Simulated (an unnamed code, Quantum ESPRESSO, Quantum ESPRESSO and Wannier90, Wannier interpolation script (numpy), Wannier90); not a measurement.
**MnV: anomalous Hall and Nernst conductivities from Wannier functions**

How large a transverse current does the Berry curvature of MnV drive, and how does it follow the filling?

Program: Quantum ESPRESSO and Wannier90. Level of theory: PBE, plane waves, spinors with spin–orbit coupling; Wannier interpolation. Results are calculated unless marked as measured.

### Step 1. Set-up

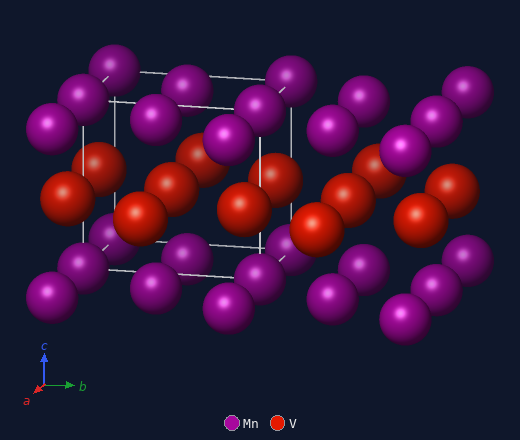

The cell as given, slightly off an axis (manganese purple, vanadium red). 2×2×1 cells are drawn. This picture shows the conventional cell, with its axes. Some periodic images of atoms are drawn too.

The cell is taken from the Materials Project. The cell comes from a database of computed structures and need not be a phase that has been made.

### Step 2. Self-consistent run

Anomalous and spin Hall currents need spin–orbit coupling here, so the states are spinors from the start. The run fixes the density and the energy scale for the windows of the Wannier step. With the coupling on, the direction of the moments lowers the symmetry and decides which components may be finite.

Starting order: parallel moments, majority spin along (0.00, 0.00, 1.00).

The input, scf.in:

```
&control
  calculation = 'scf', prefix = 'w', outdir = './tmp', pseudo_dir = './pseudo'
/
&system
  ibrav = 0, nat = 2, ntyp = 2
  ecutwfc = 82
  occupations = 'smearing', smearing = 'fd', degauss = 0.003675
  nbnd = 55
  noncolin = .true., lspinorb = .true.
  starting_magnetization(1) = 0.350, angle1(1) = 0.0000, angle2(1) = 0.0000
/
&electrons
  conv_thr = 1e-09, mixing_beta = 0.4, mixing_mode = 'plain', electron_maxstep = 100
/
CELL_PARAMETERS angstrom
 1.43911800 -2.08357800 0.00000000
 1.43911800 2.08357800 0.00000000
 0.00000000 0.00000000 3.96912600
ATOMIC_SPECIES
 Mn 1.0 Mn.upf
 V 1.0 V.upf
ATOMIC_POSITIONS crystal
 Mn 0.00000000 0.00000000 0.00000000
 V 0.50000000 0.50000000 0.50000000
K_POINTS automatic
 9 9 5 0 0 0
```

The run is started by

```bash
OMP_NUM_THREADS=1 mpirun -n 2 pw.x -nk 2 -in scf.in > scf.out
```

The program printed:

```text
[excerpt: banner, timings and solver notes left out]
Program PWSCF v.7.5 starts
     bravais-lattice index     =            0
     lattice parameter (alat)  =       4.7853  a.u.
     unit-cell volume          =     160.6304 (a.u.)^3
     number of atoms/cell      =            2
     number of atomic types    =            2
     number of electrons       =        28.00
     number of Kohn-Sham states=           55
     kinetic-energy cutoff     =      82.0000  Ry
     charge density cutoff     =     328.0000  Ry
     scf convergence threshold =      1.0E-09
     mixing beta               =       0.4000
     number of iterations used =            8  plain     mixing
     Exchange-correlation= PBE
                           (   1   4   3   4   0   0   0)
     Noncollinear calculation with spin-orbit
     celldm(1)=   4.785284  celldm(2)=   0.000000  celldm(3)=   0.000000
     celldm(4)=   0.000000  celldm(5)=   0.000000  celldm(6)=   0.000000
     crystal axes: (cart. coord. in units of alat)
               a(1) = (   0.568313  -0.822813   0.000000 )
               a(2) = (   0.568313   0.822813   0.000000 )
               a(3) = (   0.000000   0.000000   1.567422 )
     reciprocal axes: (cart. coord. in units 2 pi/alat)
               b(1) = (  0.879797 -0.607672  0.000000 )
               b(2) = (  0.879797  0.607672 -0.000000 )
               b(3) = ( -0.000000  0.000000  0.637990 )
     PseudoPot. # 1 for Mn read from file:
     ./pseudo/Mn.upf
     Pseudo is Norm-conserving + core correction, Zval = 15.0
     Generated using ONCVPSP code by D. R. Hamann
     PseudoPot. # 2 for V  read from file:
     ./pseudo/V.upf
     Pseudo is Norm-conserving + core correction, Zval = 13.0
     Generated using ONCVPSP code by D. R. Hamann
     atomic species   valence    mass     pseudopotential
     Mn               15.00     1.00000     Mn( 1.00)
     V                13.00     1.00000     V ( 1.00)
      8 Sym. Ops., with inversion, found
   Cartesian axes
     site n.     atom                  positions (alat units)
         1        Mn     tau(   1) = (   0.0000000   0.0000000   0.0000000  )
         2        V      tau(   2) = (   0.5683129   0.0000000   0.7837111  )
     number of k points=    75  Fermi-Dirac smearing, width (Ry)=  0.0037
                       cart. coord. in units 2pi/alat
        k(    1) = (   0.0000000   0.0000000   0.0000000), wk =   0.0024691
        k(    2) = (   0.0000000   0.0000000   0.1275980), wk =   0.0049383
[... cut ...]
    19.2061  19.2156  20.1242  20.1457  20.2058  20.2744  20.6759  20.7386
    21.5228  21.5314  21.8674  21.8952  22.5110  22.5832  28.6740  28.7019
    29.1078  29.1101  29.3406  29.3565  29.5673  29.5700  36.0361  36.0656
    36.1153  36.1293  36.7166  36.7311  40.2850  40.3036  41.9812
          k = 0.0000-0.5402 0.1276 (  2031 PWs)   bands (ev):
   -60.4794 -60.3111 -44.9698 -44.9058 -30.1518 -30.0546 -28.9973 -28.8383
   -28.7403 -28.6945 -19.6761 -19.6398 -18.8924 -18.8644 -18.6367 -18.6223
    14.9284  15.0123  15.0989  15.1313  15.1524  15.1601  16.8627  16.9342
    18.0958  18.1247  19.6745  19.7637  20.1382  20.2656  21.0860  21.0914
    21.1313  21.1492  22.0397  22.0679  22.5124  22.5851  27.3066  27.3132
    28.6222  28.6585  30.3341  30.3486  30.5326  30.5349  35.7224  35.7621
    36.7307  36.7309  37.3843  37.3953  38.2414  38.2524  43.3735
          k = 0.0000-0.5402 0.2552 (  2010 PWs)   bands (ev):
   -60.4793 -60.3110 -44.9706 -44.9066 -30.1504 -30.0527 -28.9963 -28.8364
   -28.7373 -28.6903 -19.6803 -19.6446 -18.8969 -18.8701 -18.6453 -18.6325
    15.4359  15.5706  15.7042  15.7523  15.7971  15.8093  16.7613  16.7962
    17.7209  17.8272  18.8142  18.9320  19.5985  19.6034  20.2585  20.3143
    20.3748  20.3839  22.4965  22.5714  23.8529  23.8765  25.5739  25.5920
    28.4862  28.5466  30.2737  30.2990  32.6571  32.6619  35.4411  35.4512
    35.5949  35.6503  37.6249  37.6540  39.3326  39.3330  43.1379
     the Fermi energy is    18.9067 ev
!    total energy              =    -365.42365506 Ry
     estimated scf accuracy    <          7.7E-10 Ry
     smearing contrib. (-TS)   =      -0.00105263 Ry
     internal energy E=F+TS    =    -365.42260244 Ry
     The total energy is F=E-TS. E is the sum of the following terms:
     one-electron contribution =    -119.35289169 Ry
     hartree contribution      =      76.29135087 Ry
     xc contribution           =     -59.41221938 Ry
     ewald contribution        =    -262.94884223 Ry
     total magnetization       =     0.00     0.00     0.09 Bohr mag/cell
     absolute magnetization    =     0.24 Bohr mag/cell
     convergence has been achieved in  22 iterations
     XML data file, charge density, pseudopotentials, collected wavefunctions
     Called by init_run:
     Called by electrons:
     Called by c_bands:
     Called by *egterg:
     Called by h_psi:
                                        0.00s GPU  (    2914 calls)
     General routines
     Parallel routines
=------------------------------------------------------------------------------=
   JOB DONE.
=------------------------------------------------------------------------------=
=------------------------------------------------------------------------------=
   JOB DONE.
=------------------------------------------------------------------------------=
```

Run time: 4 min. Hardware: 2 MPI ranks of Arm Neoverse V2, shared host.

Numbers from this step:

```
Fermi energy           : 18.91 eV
magnetization          : 0, 0, 0.09 μB
absolute magnetization : 0.24 μB
```

Spin moment in the sphere by atom:

```csv
atom,x (μB),y (μB),z (μB),size
Mn1,0.000,0.000,0.160,0.160
V2,0.000,0.000,-0.060,0.060
```

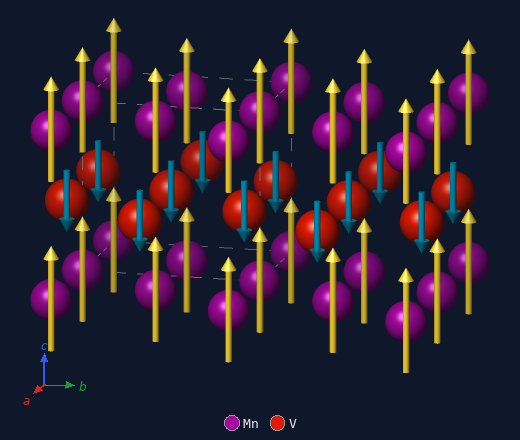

Spin moment in the sphere as arrows, the longest 0.160 μB. Each arrow also spans its atom, so small moments look longer than they are. The two directions have two colours. 2×2×1 conventional cells are drawn. Some periodic images of atoms are drawn too.

The largest moment ends at 0.16 μB, far under the largest typed one.

### Step 3. Reference path

A path that lies mostly off the mesh serves as the test of the interpolation.

The input, bands.in:

```
&control
  calculation = 'bands', prefix = 'w', outdir = './tmp', pseudo_dir = './pseudo', verbosity = 'low'
/
&system
  ibrav = 0, nat = 2, ntyp = 2
  ecutwfc = 82
  occupations = 'smearing', smearing = 'fd', degauss = 0.003675
  nbnd = 55
  noncolin = .true., lspinorb = .true.
  starting_magnetization(1) = 0.350, angle1(1) = 0.0000, angle2(1) = 0.0000
/
&electrons
  conv_thr = 1e-09, mixing_beta = 0.4, mixing_mode = 'plain', electron_maxstep = 100, diago_full_acc = .true.
/
CELL_PARAMETERS angstrom
 1.43911800 -2.08357800 0.00000000
 1.43911800 2.08357800 0.00000000
 0.00000000 0.00000000 3.96912600
ATOMIC_SPECIES
 Mn 1.0 Mn.upf
 V 1.0 V.upf
ATOMIC_POSITIONS crystal
 Mn 0.00000000 0.00000000 0.00000000
 V 0.50000000 0.50000000 0.50000000
K_POINTS crystal_b
6
 0.00000000 0.00000000 0.00000000 10
 -0.50000000 0.50000000 0.00000000 10
 -0.36926508 0.63073492 0.00000000 10
 0.36926508 0.36926508 0.00000000 10
 0.00000000 0.00000000 0.00000000 10
 0.00000000 0.00000000 0.50000000 10
```

The run is started by

```bash
OMP_NUM_THREADS=1 mpirun -n 2 pw.x -nk 2 -in bands.in > bands.out
```

The program printed:

```text
[excerpt: banner, timings and solver notes left out]
[banner, memory and clock lines left out]
     bravais-lattice index     =            0
     lattice parameter (alat)  =       4.7853  a.u.
     unit-cell volume          =     160.6304 (a.u.)^3
     number of atoms/cell      =            2
     number of atomic types    =            2
     number of electrons       =        28.00
     number of Kohn-Sham states=           55
     kinetic-energy cutoff     =      82.0000  Ry
     charge density cutoff     =     328.0000  Ry
     Exchange-correlation= PBE
[...]
-60.5553 -60.3874 -45.1860 -45.1221 -29.9668 -29.9077 -28.7195 -28.7065
   -28.6593 -28.5168 -19.3707 -19.3417 -18.5354 -18.5172 -18.2288 -18.1682
    13.3001  13.3246  13.8651  13.8990  17.0158  17.1268  17.5807  17.6907
    18.0469  18.1210  18.4751  18.5414  18.7437  18.8786  18.9776  19.0450
    19.2403  19.4291  20.5399  20.5567  20.5939  20.6290  21.1459  21.2012
    35.5405  35.5643  36.8504  36.8731  37.9218  37.9444  38.6946  38.7090
    41.0886  41.0979  42.7375  42.7700  43.3167  43.3539  44.6078
     XML data file, pseudopotentials, collected wavefunctions
                                        0.00s GPU  (    1210 calls)
                                        0.00s GPU  (    1210 calls)
```

Elapsed: 60 s, on 2 MPI ranks; 2 min of CPU time.

### Step 4. Non-self-consistent run

This interface needs every point of a uniform mesh, without symmetry, and many empty states for the outer window.

The input, nscf.in:

```
&control
  calculation = 'nscf', prefix = 'w', outdir = './tmp', pseudo_dir = './pseudo', verbosity = 'low'
/
&system
  ibrav = 0, nat = 2, ntyp = 2
  ecutwfc = 82
  occupations = 'smearing', smearing = 'fd', degauss = 0.003675
  nbnd = 90
  noncolin = .true., lspinorb = .true.
  starting_magnetization(1) = 0.350, angle1(1) = 0.0000, angle2(1) = 0.0000
  nosym = .true., noinv = .true.
/
&electrons
  conv_thr = 1e-09, mixing_beta = 0.4, mixing_mode = 'plain', electron_maxstep = 100, diago_full_acc = .true.
/
CELL_PARAMETERS angstrom
 1.43911800 -2.08357800 0.00000000
 1.43911800 2.08357800 0.00000000
 0.00000000 0.00000000 3.96912600
ATOMIC_SPECIES
 Mn 1.0 Mn.upf
 V 1.0 V.upf
ATOMIC_POSITIONS crystal
 Mn 0.00000000 0.00000000 0.00000000
 V 0.50000000 0.50000000 0.50000000
K_POINTS crystal
144
 0.0000000000 0.0000000000 0.0000000000 0.00694444
 0.0000000000 0.0000000000 0.2500000000 0.00694444
 0.0000000000 0.0000000000 0.5000000000 0.00694444
 ... (the rest of the uniform mesh)
```

The run is started by

```bash
OMP_NUM_THREADS=1 mpirun -n 2 pw.x -nk 2 -in nscf.in > nscf.out
```

The program printed:

```text
[excerpt: banner, timings and solver notes left out]
[banner, memory and clock lines left out]
     bravais-lattice index     =            0
     lattice parameter (alat)  =       4.7853  a.u.
     unit-cell volume          =     160.6304 (a.u.)^3
     number of atoms/cell      =            2
     number of atomic types    =            2
     number of electrons       =        28.00
     number of Kohn-Sham states=           90
     kinetic-energy cutoff     =      82.0000  Ry
     charge density cutoff     =     328.0000  Ry
[...]
new r_m :   0.3993 (alat units)  1.9109 (a.u.) for type    2
     The potential is recalculated from file :
     ./tmp/w.save/charge-density
     Starting wfcs are   40 randomized atomic wfcs +   50 random wfcs
     Band Structure Calculation
     End of band structure calculation
     Number of k-points >= 100: set verbosity='high' to print the bands.
     the Fermi energy is    18.9432 ev
     (compare with:    18.9067 eV, computed in scf)
     XML data file, pseudopotentials, collected wavefunctions
                                        0.00s GPU  (    2610 calls)
                                        0.00s GPU  (    2610 calls)
```

The job ended after 4.9 min (2 MPI ranks; 9.9 min of CPU time).

### Step 5. The interface to Wannier90

Overlaps between neighbouring points give spreads and the position operator; the spin matrices serve the spin current.

The input, pw2wan.in:

```
&inputpp
  outdir = './tmp', prefix = 'w', seedname = 'w'
  write_mmn = .true., write_amn = .true., write_spn = .true., spn_formatted = .true.
/
```

The run is started by

```bash
OMP_NUM_THREADS=1 mpirun -n 2 pw2wannier90.x -in pw2wan.in > pw2wannier90.out
```

The program printed:

```text
[excerpt: banner, timings and solver notes left out]
[banner, memory and clock lines left out]
     Reading nscf_save data
     ./tmp/w.save/
     IMPORTANT: XC functional enforced from input :
     Exchange-correlation= PBE
                           (   1   4   3   4   0   0   0)
     Any further DFT definition will be discarded
     Please, verify this is what you really want
     Reading collected, re-writing distributed wavefunctions
      Spin CASE ( non-collinear )
  Wannier mode is: standalone
  -----------------
  *** Reading nnkp
  -----------------
[...]
0.000000    0.000000    0.000000  1  1  1    1.000000
[... cut ...]
  *** Compute  A projections
  Number of local k points =      144
  AMN calculated
  ---------------
  *** Compute  M
  ---------------
  Number of local k points =      144
  MMN calculated
  ------------------
  *** Compute  Spin
  ------------------
  Number of local k points =      144
  SPIN calculated
  *** Orbital terms are not computed
  *** SHC terms are not computed
  ----------------
  *** Write bands
  ----------------
  *** Plot info is not printed
  *** Parity info is not printed
  ------------
  *** Stop pp
  ------------
     Internal routines:
     Internal routines:
```

Run time: 71 s. Hardware: 2 MPI ranks; 2.4 min of CPU time.

### Step 6. Subspace and localisation

Wannier90 first disentangles the subspace, then fixes the gauge.

The input, w.win:

```
num_wann = 36
num_bands = 74
exclude_bands = 1-16
dis_win_max = 69.12
dis_froz_max = 21.91
dis_num_iter = 200
dis_conv_tol = 1e-7
dis_mix_ratio = 0.8
num_iter = 200
conv_tol = 1e-6
conv_window = 4
num_print_cycles = 50
guiding_centres = true
spinors = true
spn_formatted = true
write_u_matrices = true
begin projections
f=0.000000,0.000000,0.000000:s;p;d
f=0.500000,0.500000,0.500000:s;p;d
end projections
begin unit_cell_cart
ang
 1.43911800 -2.08357800 0.00000000
 1.43911800 2.08357800 0.00000000
 0.00000000 0.00000000 3.96912600
end unit_cell_cart
begin atoms_frac
Mn 0.00000000 0.00000000 0.00000000
V 0.50000000 0.50000000 0.50000000
end atoms_frac
mp_grid = 6 6 4
begin kpoints
 0.0000000000 0.0000000000 0.0000000000
 0.0000000000 0.0000000000 0.2500000000
 0.0000000000 0.0000000000 0.5000000000
 ... (the rest of the uniform mesh)
end kpoints
```

The run is started by

```bash
OMP_NUM_THREADS=1 mpirun -n 2 wannier90.x w > wannier90.out
```

The program printed:

```text
[excerpt: banners, tables of k-points and intermediate centres left out]
                                    SYSTEM
                                    ------
                              Lattice Vectors (Ang)
                    a_1     1.439118  -2.083578   0.000000
                    a_2     1.439118   2.083578   0.000000
                    a_3     0.000000   0.000000   3.969126
                   Unit Cell Volume:      23.80296  (Ang^3)
                        Reciprocal-Space Vectors (Ang^-1)
                    b_1     2.182999  -1.507787   0.000000
                    b_2     2.182999   1.507787  -0.000000
                    b_3    -0.000000   0.000000   1.583015
 *----------------------------------------------------------------------------*
 |   Site       Fractional Coordinate          Cartesian Coordinate (Ang)     |
 +----------------------------------------------------------------------------+
 | mn   1   0.00000   0.00000   0.00000   |    0.00000   0.00000   0.00000    |
 | v    1   0.50000   0.50000   0.50000   |    1.43912   0.00000   1.98456    |
 *----------------------------------------------------------------------------*
                                ------------
                                K-POINT GRID
                                ------------
             Grid size =  6 x  6 x  4      Total points =  144
 *---------------------------------- MAIN ------------------------------------*
 |  Number of Wannier Functions               :                36             |
 |  Number of Objective Wannier Functions     :                36             |
 |  Number of input Bloch states              :                74             |
[... cut ...]
  WF centre and spread    4  ( -0.001123, -0.250166,  0.531271 )     0.86284437
  WF centre and spread    5  (  0.620032, -0.007018, -0.006151 )     0.83243295
  WF centre and spread    6  (  0.634572,  0.003352, -0.000884 )     0.83325098
  WF centre and spread    7  ( -0.001670,  0.450847, -0.413147 )     0.83710795
  WF centre and spread    8  ( -0.004218,  0.565281, -0.157184 )     0.83008835
  WF centre and spread    9  (  0.001153, -0.001773, -0.017737 )     0.49787809
  WF centre and spread   10  (  0.001579, -0.027069, -0.451912 )     0.81838266
  WF centre and spread   11  (  0.001365, -0.000061,  0.001238 )     0.48437716
  WF centre and spread   12  ( -0.000036, -0.000001,  0.001323 )     0.48669819
  WF centre and spread   13  (  0.006119,  0.427527,  0.426196 )     0.83430121
  WF centre and spread   14  ( -0.000781,  0.220162,  0.235413 )     0.69656792
  WF centre and spread   15  ( -0.616228,  0.007156,  0.003834 )     0.82989197
  WF centre and spread   16  (  0.003869, -0.508558, -0.152776 )     0.81295706
  WF centre and spread   17  (  0.003261, -0.000273, -0.000069 )     0.50388809
  WF centre and spread   18  (  0.000136,  0.001472,  0.000000 )     0.50597873
  WF centre and spread   19  (  1.436271, -0.483156,  1.510651 )     0.90695758
  WF centre and spread   20  (  0.771030,  0.002399,  1.982322 )     0.90598973
  WF centre and spread   21  (  1.438775, -0.478456,  2.462488 )     0.90664228
  WF centre and spread   22  (  1.439186,  0.462118,  2.471649 )     0.90436412
  WF centre and spread   23  (  2.107917, -0.001999,  1.982798 )     0.90500971
  WF centre and spread   24  (  2.107328, -0.000358,  1.983366 )     0.90585340
  WF centre and spread   25  (  1.439078,  0.480055,  1.507609 )     0.90685299
  WF centre and spread   26  (  1.438522, -0.478053,  1.503289 )     0.90651245
  WF centre and spread   27  (  1.439235, -0.000106,  1.983139 )     0.60560764
  WF centre and spread   28  (  1.439291,  0.000269,  1.968890 )     0.60687642
  WF centre and spread   29  (  1.439327, -0.000011,  1.984834 )     0.60122607
  WF centre and spread   30  (  1.439050,  0.000011,  1.986234 )     0.60007097
  WF centre and spread   31  (  1.441263,  0.481746,  2.459145 )     0.90637028
  WF centre and spread   32  (  1.438007, -0.485001,  2.451950 )     0.90437810
  WF centre and spread   33  (  0.770718,  0.001983,  1.985917 )     0.90477020
  WF centre and spread   34  (  1.440474,  0.499768,  1.529548 )     0.90683559
  WF centre and spread   35  (  1.439473, -0.000025,  1.984564 )     0.60853006
  WF centre and spread   36  (  1.439173, -0.001103,  1.984573 )     0.60781659
  Sum of centres and spreads ( 25.904047,  0.000627, 35.725235 )    27.67475380
         Spreads (Ang^2)       Omega I      =    22.768655864
        ================       Omega D      =     0.012155509
                               Omega OD     =     4.893942409
    Final Spread (Ang^2)       Omega Total  =    27.674753783
 Writing checkpoint file w.chk... done
 *---------------------------------------------------------------------------*
 |                               PLOTTING                                    |
 *---------------------------------------------------------------------------*
 *===========================================================================*
 *===========================================================================*
 All done: wannier90 exiting
```

Numbers from this step:

| Property | Result |
| --- | --- |
| gauge-invariant spread | 22.77 Å² |
| diagonal spread | 0.01216 Å² |
| off-diagonal spread | 4.894 Å² |
| total spread | 27.67 Å² |

(Continued in part 2 of 3.)

[Logs and program files are shortened in this print: banners, set-up blocks, solver, clock and traceback lines can be left out without a mark of their own.]

[Logs are printed without paths, hosts, clocks, repeated set-up lines and the standing remarks that a program may print on its own settings, such as how far it seeks lower states.]

[Hosts, paths, dates, database ids (printed as entryN), source tags and the programs' standing remarks are cut or masked in the printed files.]

[Where a cell is said to come from a database of computed structures, the database is the Materials Project.]

[Lattice constants of own cells that a recipe calls measured were typed without a cited source.]
